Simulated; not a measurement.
# P_Zn in ZnS (F-43m), charge 0, part 2 of 2

Aim: the structure, spin and electronic states of P_Zn in ZnS (F-43m) with charge 0. The model is a cell of 54 host atoms with 1 Zn taken out and 1 P put in.

Plane-wave PAW DFT, r2SCAN; relaxation and single points of a defect supercell.

So far: The structure; Geometry, r2SCAN.

### 2. Geometry, r2SCAN (continued)

Level of this step: plane-wave PAW DFT, r2SCAN; relaxation of all atoms of a defect supercell; PAW set soft_1.

Step by step:

| step | energy less that of the first step (eV) | largest force component (eV/Å) |
| --- | --- | --- |
| 1 | 0.0000 | 2.3083 |
| 2 | -0.9369 | 0.9582 |
| 3 | -1.3290 | 0.5372 |
| 4 | -1.4481 | 0.2147 |
| 5 | -1.5055 | 0.1497 |
| 6 | -1.5282 | 0.1215 |
| 7 | -1.5329 | 0.0576 |
| 8 | -1.5341 | 0.0295 |
| 9 | -1.5346 | 0.0216 |
| 10 | -1.5349 | 0.0130 |

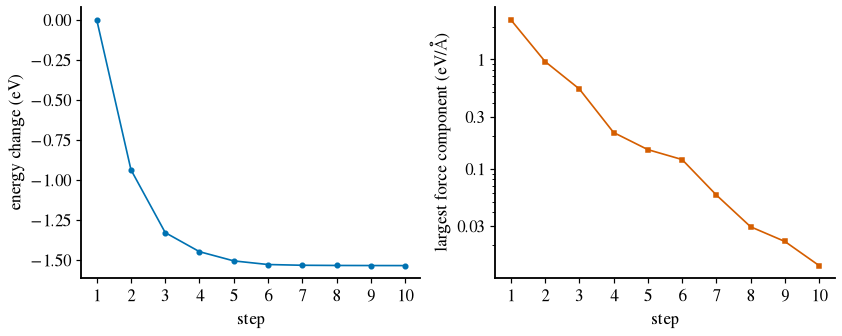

Energy and largest force along the relaxation.

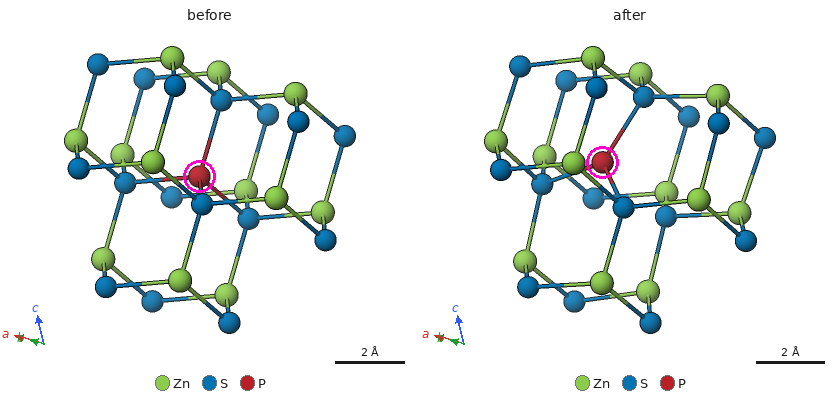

Before and after: the atoms that start within 5 Å of the centre. P47, which moves most, is ringed if it is among them.

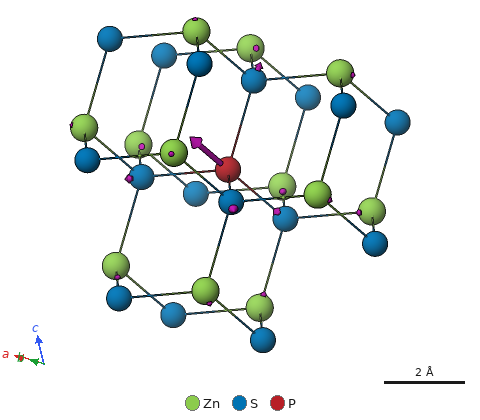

Displacements in the relaxation from the typed sites near the centre, exaggerated, the mean shift taken out; the longest in the cell stands for 0.84 Å.

The atoms that moved most (Å, from the sites as typed, ahead of the random displacement, the mean shift of all atoms taken out):

| atom | dx | dy | dz | length |
| --- | --- | --- | --- | --- |
| P47 | 0.483 | 0.482 | 0.483 | 0.836 |
| S28 | 0.086 | -0.121 | 0.088 | 0.173 |
| S24 | 0.073 | 0.085 | -0.105 | 0.153 |
| S40 | -0.103 | 0.083 | 0.072 | 0.151 |
| S22 | 0.083 | 0.081 | 0.083 | 0.143 |
| Zn41 | 0.056 | -0.058 | 0.056 | 0.099 |
| Zn45 | 0.056 | 0.055 | -0.056 | 0.097 |
| Zn29 | -0.056 | 0.055 | 0.056 | 0.097 |

The largest force component ends at 0.0130 eV/Å, within the tolerance of 0.02 eV/Å. The energy fell by 1.53 eV, counted from the randomly displaced start.

Neighbours of P47 at the end:

| atom | distance (Å) |
| --- | --- |
| S40 | 2.348 |
| S24 | 2.351 |
| S28 | 2.370 |
| S22 | 3.028 |
| Zn53 | 3.222 |
| Zn11 | 3.223 |
| Zn43 | 3.224 |
| S30 | 3.745 |
| S46 | 3.745 |
| S42 | 3.751 |

### 3. Single point on the relaxed structure

The relaxed structure is kept and the sampling changed to a 2×2×2 shifted mesh. This run also reports how far each state near the gap is spread, and the spin density at the nuclei.

The sampling is now a 2×2×2 shifted mesh.

q0_M1.point/input.yaml reads:

```yaml
crystal:
  checkpoint: "../q0_M1.relax.run"
  host: checkpoint
basis:
  ecutwfc: 500
  xc_grid: 2
hamiltonian:
  xc: r2scan
  pseudopotentials: { kind: paw, paw: { folder: soft_1 } }
kpoints:
  mp_grid: { grid: [2, 2, 2], shift: [0.5, 0.5, 0.5] }
magnetization:
  spin_polarized: true
  initial_magnetization: 1
  spin_locking: { lock_magnetization: hard }
scf:
  occupations: { method: fermi_dirac, width: 0.01 }
  max_iter: 80
output:
  forces: true
  eigenvalues: true
  charged_corrections:
    epsilon: 6.09
    static_epsilon: 9.21
    defect_position: [0.666667, 0.333333, 0.666667]
  eigenstates: { localisation: true }
  populations: true
  efg: {}
  band_densities: [{ bands: [v1, v1] }, { bands: [c1, c1] }]
  write_density: true
  write_potential: true
  volumetric_format: npy
checkpoint:
  read: "../q0_M1.relax.run"
  write: "../q0_M1.point.run"
  compress: false
  write_wavefunctions: false
  write_every: 100000
```

The run is started by

```
$ dft run input.yaml --threads 4 --pin off --max-ram 15073MiB --backend cpu --events-out ev --progress --plain --runs-dir out
```

Numbers of over 12 decimals in the logs are rounded to 6 here.

The program printed:

```text
[...]
crystal.checkpoint: the structure is that of <dir>, a `relax` run, at its step 10: its result, under r2scan at a charge of 0 e; 54 atoms read, 0 with a starting moment; crystal.structure_sha256 for this input is
[...]
Crystal: 54 atoms, lattice volume = 1057.178 Å³
Basis set: ecut = 500 eV, 26813 PW (Γ), exchange–correlation on 180×180×180 points (8 copies of the dense FFT grid, shifted against one another)
Bands: 294, of which v1, the nominal top of the filled ones, is band 240 counted from 1 (239 counted from 0)
Symmetry: 1 space group operations
[...]
k-points: 4 of 8 (time reversal used)
[...]
Stability of the state it starts from, as read at its close in the collinear treatment: not read, because the mixer in use, unlike msr1, does not test its closes by its own steps (another_mixer); its run was given moments
Starting moments: Σ|m| = 1 μB on 54 of 54 sites; this step starts from the density that it was given
[...]
SCF iter  11: F=-111732.319891 eV  HF=-111732.319891 eV  |F-HF|=3.87e-9  |Δ(HF+E_count)|=   3.46e-8  Δρ=1.01e-6 (↑1.01e-6 ↓1.01e-6)  dr2=3.33e-8  dr2_τ=4.77e-10  dr2_m=4.29e-10  M=1.000 μB ∫|m|=1.137 μB  ethr=1.76e-11  ⟨swp⟩=9.6  Hψ=16688  notcnv=0
SCF 1 converged in 11 iterations: F = -111732.319891 eV  dr2 = 3.33e-8
[...]
this state was not tested for a lower state beside it, because the mixer in use, unlike msr1, does not test its closes by its own steps (another_mixer; see scf.mixing.algorithm and scf.lower_state_search)
SCF converged after 11 iterations
Magnetization: 1.0000 μB (240.0000 up, 239.0000 down)
Absolute magnetization: 1.1416 μB (∫|ρ↑−ρ↓|, with the PAW one-centre terms)
[...]
Per-site moments (μB) at R_I (Å): [(0.000239464, 0.961997), (-0.000242043, 0.959289), (-1.4543647360345569e-5, 0.961249), [... 51 left out ...]
Free energy (F): -111732.319891 eV
[...]
Internal energy: -111732.319891 eV  (E = F + TS)
E sigma→0 (E₀):  -111732.319891 eV
Fermi energy:    7.152733 (↑ 7.603665, ↓ 6.996846) eV
[...]
--- Forces (eV/Å), atoms counted from 1 ---
  atom   1  Zn     0.02984317     0.01871284     0.02956388
  atom   2  S      0.01189321    -0.03387912     0.01104489
  [... 6 atoms left out ...]
  atom   9  Zn     0.04109353     0.00556996     0.01441300
  [... 12 atoms left out ...]
  atom  22  S     -0.04251686    -0.04132751    -0.04377630
  [... 1 atom left out ...]
  atom  24  S     -0.00000565    -0.01376342    -0.16248350
  [... 3 atoms left out ...]
  atom  28  S     -0.01609794    -0.13814523    -0.01690702
  atom  29  Zn     0.02376064     0.03169457     0.03349336
  [... 10 atoms left out ...]
  atom  40  S     -0.16741658    -0.01046244     0.00104426
  atom  41  Zn     0.03319052     0.02194406     0.03299520
  [... 3 atoms left out ...]
  atom  45  Zn     0.03303779     0.03084423     0.02409841
  [... 1 atom left out ...]
  atom  47  P      0.10958662     0.09238493     0.10560001
  [... 3 atoms left out ...]
  atom  51  Zn    -0.00173150     0.03622446     0.02102028
  [... 3 atoms left out ...]
  max |Σ_I F_I| component: 1.41e-3 eV/Å
--- PAW observables at the nuclei: V_zz in 10²¹ V/m², potentials from the cell's mean, atoms counted from 1 ---
  [... 16 lines on atoms farther from the defect left out ...]
  atom   9  Zn V_zz =    +1.912925   η = 0.5466   by run symmetry: allowed
            electrostatic potential = -3942.282421 V   contact ρ = 169878.502286 e/Å³   contact ρ_s (e/Å³): all electrons -0.026944, valence -0.026393
  [... 24 lines on atoms farther from the defect left out ...]
  atom  22  S  V_zz =    -2.860849   η = 0.0011   by run symmetry: allowed
[...]
atom  24  S  V_zz =    +4.609225   η = 0.2504   by run symmetry: allowed
[...]
atom  28  S  V_zz =    +4.115345   η = 0.2877   by run symmetry: allowed
[...]
atom  29  Zn V_zz =    -2.716287   η = 0.2246   by run symmetry: allowed
[...]
atom  40  S  V_zz =    +4.675592   η = 0.2468   by run symmetry: allowed
[...]
atom  41  Zn V_zz =    -2.718659   η = 0.2478   by run symmetry: allowed
[...]
atom  45  Zn V_zz =    -2.720654   η = 0.2258   by run symmetry: allowed
[...]
atom  47  P  V_zz =   -15.095971   η = 0.0042   by run symmetry: allowed
[...]
atom  51  Zn V_zz =    +1.692732   η = 0.6634   by run symmetry: allowed
[...]
--- Band table (eV; the first three rows and the last of 8) ---
[...]
[... further k-points left out ...]
--- Löwdin populations: 54 sites ---
  site symbol       q [e]    m [muB]
     0     Zn     10.6747     0.0001
     1      S      7.1280    -0.0006
  [... 6 atoms left out ...]
     8     Zn     10.6735    -0.0002
  [... 12 atoms left out ...]
    21      S      7.0504     0.1158
  [... 1 atom left out ...]
    23      S      6.8098     0.0443
  [... 3 atoms left out ...]
    27      S      6.8228     0.0445
    28     Zn     10.6779     0.0004
  [... 10 atoms left out ...]
    39      S      6.8079     0.0444
    40     Zn     10.6778     0.0005
  [... 3 atoms left out ...]
    44     Zn     10.6779     0.0004
  [... 1 atom left out ...]
    46      P      4.8476     0.6790
  [... 3 atoms left out ...]
    50     Zn     10.6728    -0.0002
  [... 3 atoms left out ...]
  spilling = 0.010637 (of n_electrons = 479.000000)
--- Band densities, each state counted as filled ---
  window                                       electrons  max residual (eV)  cut levels
  bands: [v1, v1]                    1.000000 + 1.000000             3.8e-4           0
  bands: [c1, c1]                    1.000000 + 1.000000             1.5e-4           0
```

Wall time 8.1 min (4 threads of Arm Neoverse V1, shared host); peak memory 8.1 GiB.

Under r2SCAN at a 2×2×2 shifted mesh the largest force component on this structure is 0.17 eV/Å, so it isn't at rest in these settings.

From eigenstates.tsv, first k-point; energies on the run's zero. The participation number counts the atoms that a state is spread over, of 54; bands count from 0.

| spin | band | energy (eV) | occupation | participation | largest share on | share |
| --- | --- | --- | --- | --- | --- | --- |
| down | 233 | 5.068 | 1.00 | 17.7 | S22 | 0.19 |
| down | 234 | 5.075 | 1.00 | 37.5 | S22 | 0.06 |
| down | 235 | 5.076 | 1.00 | 37.6 | S22 | 0.06 |
| down | 236 | 5.489 | 1.00 | 36.1 | S22 | 0.05 |
| down | 237 | 5.490 | 1.00 | 36.2 | S22 | 0.05 |
| down | 238 | 5.841 | 1.00 | 6.8 | P47 | 0.21 |
| down | 239 | 7.731 | 0.00 | 3.6 | P47 | 0.51 |
| down | 240 | 8.754 | 0.00 | 6.1 | P47 | 0.35 |
| down | 241 | 8.780 | 0.00 | 6.0 | P47 | 0.35 |
| down | 242 | 8.808 | 0.00 | 51.6 | Zn1 | 0.03 |
| down | 243 | 9.499 | 0.00 | 48.6 | Zn11 | 0.03 |
| up | 234 | 5.066 | 1.00 | 38.2 | S22 | 0.06 |
| up | 235 | 5.066 | 1.00 | 38.3 | S22 | 0.06 |
| up | 236 | 5.481 | 1.00 | 36.5 | S22 | 0.05 |
| up | 237 | 5.481 | 1.00 | 36.5 | S22 | 0.05 |
| up | 238 | 5.597 | 1.00 | 7.2 | P47 | 0.21 |
| up | 239 | 6.509 | 1.00 | 4.4 | P47 | 0.43 |
| up | 240 | 8.634 | 0.00 | 5.7 | P47 | 0.36 |
| up | 241 | 8.661 | 0.00 | 5.7 | P47 | 0.37 |
| up | 242 | 8.799 | 0.00 | 51.3 | Zn1 | 0.03 |
| up | 243 | 9.489 | 0.00 | 48.9 | Zn11 | 0.03 |
| up | 244 | 9.646 | 0.00 | 44.8 | Zn21 | 0.05 |

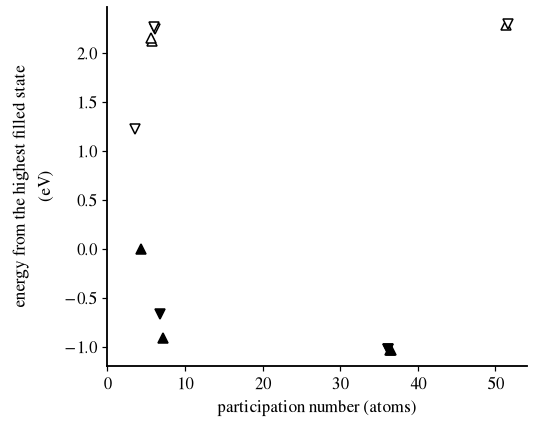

States next to the filling edge at the first k-point: energy against spread. Filled marks are occupied, open marks empty; triangles up and down are the spins.

Under r2SCAN at the first k-point of a 2×2×2 shifted mesh, the highest filled state is spin up, spread over 4 of 54 atoms, and the lowest empty one, 1.22 eV above it, is spin down, spread over 4 of 54 atoms.

Valence electrons by atom (Löwdin), nearest atoms first, with the excess over far atoms of the same element, which can also hold differences between inequivalent host sites (the log counts sites from 0):

| atom | distance from the centre (Å) | electrons | excess |
| --- | --- | --- | --- |
| P47 | 0.83 | 4.848 | - |
| S22 | 2.19 | 7.050 | -0.081 |
| S40 | 2.48 | 6.808 | -0.324 |
| S24 | 2.49 | 6.810 | -0.322 |
| S28 | 2.50 | 6.823 | -0.309 |
| Zn45 | 3.73 | 10.678 | 0.003 |
| Zn41 | 3.74 | 10.678 | 0.003 |
| Zn29 | 3.74 | 10.678 | 0.003 |

The largest moments in the atoms' spheres: P47 0.35, S22 0.08, S40 0.03, S24 0.03, S28 0.03, S4 0.01 μB.

Contact couplings A = (2/3) μ0 ge μB gN μN ρs / (2S h), for each element's most abundant magnetic isotope:

| atom | isotope | distance from the centre (Å) | contact spin density (e/Å³) | A (MHz) |
| --- | --- | --- | --- | --- |
| P47 | 31P | 0.83 | 2.29 | 615.2 |
| S22 | 33S | 2.19 | 1.48 | 75.1 |
| S4 | 33S | 5.84 | 0.129 | 6.6 |
| S20 | 33S | 5.83 | 0.129 | 6.6 |
| S34 | 33S | 5.84 | 0.128 | 6.5 |
| S30 | 33S | 4.45 | 0.0673 | 3.4 |
| S46 | 33S | 4.44 | 0.0670 | 3.4 |
| S40 | 33S | 2.48 | 0.0661 | 3.4 |
| S24 | 33S | 2.49 | 0.0655 | 3.3 |
| S42 | 33S | 4.45 | 0.0628 | 3.2 |

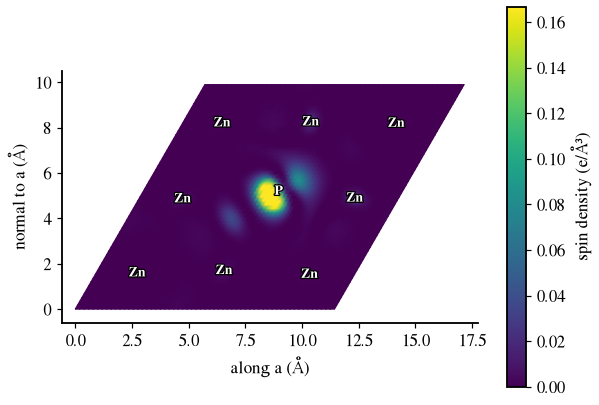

Spin density in the ac plane at fractional y = 0.333, through the centre, with atoms of Zn and P within 0.45 Å of it.

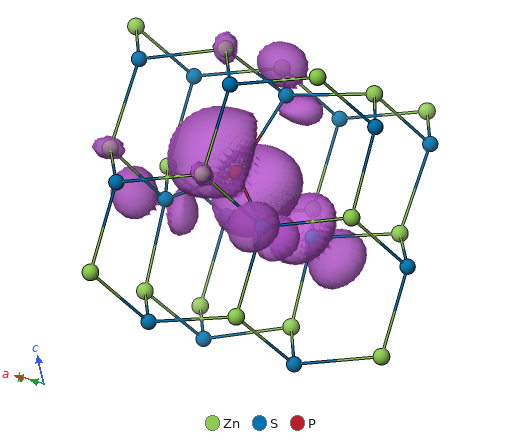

Surface of spin density = 0.0096 e/Å³, which holds about 70 % of the integral of its size. Atoms within 5.5 Å of the centre are drawn.

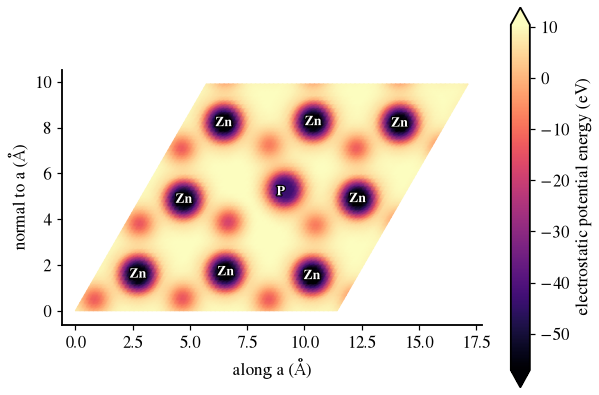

Electrostatic potential energy in the ac plane at fractional y = 0.333, through the centre, with atoms of Zn and P within 0.45 Å of it. With pseudopotentials it is smooth inside the atoms' cores, unlike the true potential.

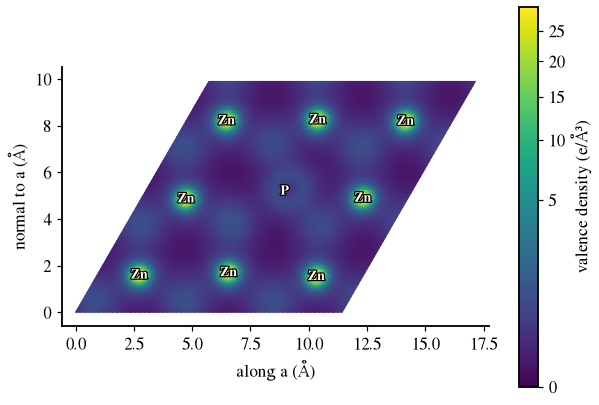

Valence density in the ac plane at fractional y = 0.333, through the centre, with atoms of Zn and P within 0.45 Å of it. It is the smooth field of the valence electrons, not physical close to the nuclei. The colour scale is stretched toward low values.

From the caveats of place-levels on the r2SCAN run of this state at a 2×2×2 shifted mesh, each cut to its opening words:

- charge 0 (1 μB): flagged: stability check not made

### 4. Summary of results

```json
{
 "charge": "0",
 "total moment": "1.00 μB, locked in the input",
 "energy gained in the first finished relaxation of this state as set up": "1.53 eV, from the randomly displaced start",
 "largest displacement from the ideal sites": "0.84 Å",
 "neighbours of P47": "S 2.35, S 2.35, S 2.37, S 3.03, Zn 3.22, Zn 3.22, Zn 3.22 Å",
 "move of P47 off its site": "0.84 Å",
 "highest filled state at the first k-point": "spin up, spread over 4 of 54 atoms",
 "lowest empty state at the first k-point": "1.22 eV above it, spin down, spread over 4 of 54 atoms"
}
```

At charge 0 the cell relaxes by 1.53 eV from its start (a figure that depends in part on that start) in its first finished relaxation; after the last one (r2SCAN) atoms stand up to 0.84 Å from the ideal sites; at the first k-point the highest filled state is spread over 4 of 54 atoms and the lowest empty one lies 1.22 eV above it. place-levels (r2SCAN) holds charge 0 at 1 μB, and puts (+1/0) at 1.35 eV and (0/−1) at 2.19 eV above the valence top, with a gap of 2.70 eV. The energy fell by 1.535 eV from the randomly displaced start; against the sites as typed, P47 ends farthest off, by 0.84 Å, once the mean shift is taken out. P47 ends 0.83 Å from where it was put, so the defect's name tells the start alone. Keep in mind: r2SCAN makes the gap too small and tends to spread out bound carriers; force components of up to 0.17 eV/Å remain in a run at the final settings.

[Logs are printed without paths, hosts, clocks, repeated set-up lines and the standing remarks that a program may print on its own settings, such as how far it seeks lower states.]

[Hosts, paths, dates, database ids (printed as entryN), source tags and the programs' standing remarks are cut or masked in the printed files.]

[A defect's name tells the site on which it was built; relaxed atoms can leave that site.]

[For some hosts the program warned that the k-mesh of the response run may be too coarse for force constants and the static dielectric constant; such warnings are not shown here.]
